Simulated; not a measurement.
# Phonons of LiCl, coloured by their Grüneisen parameters

LiCl in the cubic space group Fm3̄m, a = 4.964 Å. Phonons computed with LDA from force constants that density-functional perturbation theory gave on 4 × 4 × 4 wavevectors (a plane-wave cutoff of 420 eV and 8 × 8 × 8 k-points).

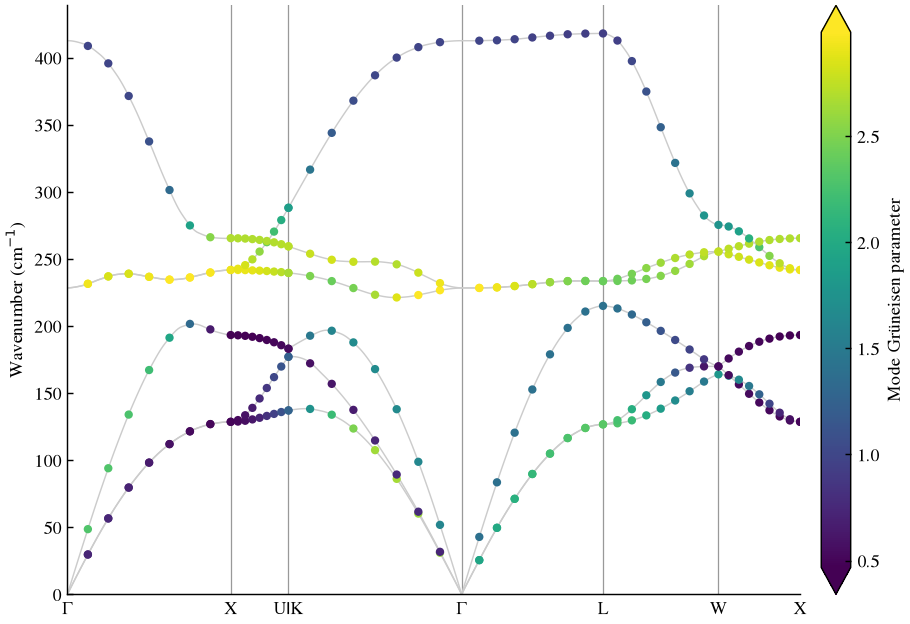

The Grüneisen parameter of a mode, −d ln ω / d ln V, tells how its frequency responds to a change of volume; here it comes from phonons at 98.5 and 101.5 % of the volume. Apart from Γ itself it runs on this path from 0.45 (at X, 193 cm⁻¹) to 3.03 (between X and Γ, about 37 % of the way from X, 234 cm⁻¹). All the modes shown soften when the crystal expands.

Measured cost: 25 s on 4 threads of Arm Neoverse V1, shared host (DFPT phonons, LDA, LiCl, 2 atoms, k-mesh 8×8×8, cutoff 420 eV, q-mesh 4×4×4).
